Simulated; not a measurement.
# Formation energy of Cl_i in Li₂ZnCl₄

A Cl interstitial, placed in a void with 6 neighbours (Cl_i) in Li₂ZnCl₄ (Fd3̄m), in a supercell of 56 atoms. The total energies were computed with PBEsol. Formation energies are given with chemical potentials of the pure elements. For Cl this is the Cl-rich limit, where the defect costs the least; other conditions shift all charge states alike. Each straight piece belongs to one charge state, whose charge is the slope; dots mark the transition levels.

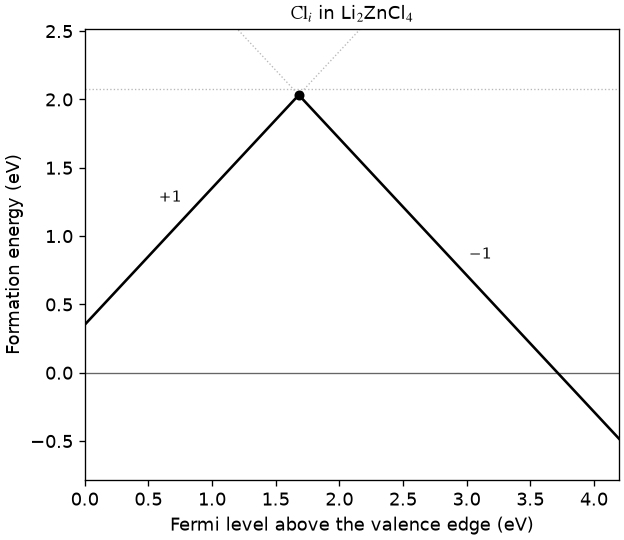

From the valence edge to the conduction edge the lowest charge state goes +1 → −1. The transition level is ε(+1/−1) = 1.68 eV, counted from the valence edge. 0 is never the lowest state: the defect goes from +1 straight to −1, which is called negative-U behaviour. The formation energy is negative above about 3.7 eV; the crystal would take up the defect until the Fermi level leaves that range.

```
charge state  formation energy at the valence edge (eV)  at the conduction edge (eV)
          +1                                       0.35                         4.55
           0                                       2.08                         2.08
          −1                                       3.71                        −0.48
```

Charge states from +1 to −1 were run. Only this site was run; in some charge states another one may be lower. The corrections for finite cell size reach 0.46 eV. PBEsol gives a gap of 4.20 eV, probably less than the measured one, and it can misplace deep levels by an eV or more. The host's structure is taken as given; whether Li₂ZnCl₄ has it at room conditions isn't tested.

Measured cost of this study's runs, whether or not they are used above, all on 4 threads of Arm Neoverse V1, shared host:

| run | level | formula | atoms | charge | k-mesh | cutoff | runs | wall time |
| --- | --- | --- | --- | --- | --- | --- | --- | --- |
| relaxation of atoms | PBEsol | Li16Zn8Cl33 | 57 | -1 | 1×1×1 | 420 eV | 1 | 3.9 min |
| relaxation of atoms | PBEsol, spin-polarised | Li16Zn8Cl33 | 57 | 0 | 1×1×1 | 420 eV | 1 | 6.5 min |
| relaxation of atoms | PBEsol | Li16Zn8Cl33 | 57 | +1 | 1×1×1 | 420 eV | 1 | 3.3 min |
| relaxation of atoms | PBEsol | Li2ZnCl4 | 56 | 0 | 1×1×1 | 420 eV | 1 | 17 s |
| SCF and bands | PBEsol | Li2ZnCl4 | 14 | 0 | 5×5×5 | 420 eV | 2 | 15 s each |
| SCF, from a saved state | PBEsol | Li16Zn8Cl33 | 57 | -1 | 2×2×2 | 420 eV | 1 | 90 s |
| SCF, from a saved state | PBEsol, spin-polarised | Li16Zn8Cl33 | 57 | 0 | 2×2×2 | 420 eV | 2 | 3.3 to 3.6 min each |
| SCF and fields at the nuclei, from a saved state | PBEsol, spin-polarised | Li16Zn8Cl33 | 57 | 0 | 2×2×2 | 420 eV | 1 | 3.3 min |
| SCF, from a saved state | PBEsol | Li16Zn8Cl33 | 57 | +1 | 2×2×2 | 420 eV | 1 | 96 s |
| SCF | PBEsol | Li2ZnCl4 | 56 | 0 | 2×2×2 | 420 eV | 1 | 17 s |
| place-levels (post-processing) | PBEsol | Li16Zn8Cl33 | 57 | 0 | – | – | 1 | 0.39 s |

Each time is that of one step. Some steps read the files of earlier runs, which need not all be listed here.
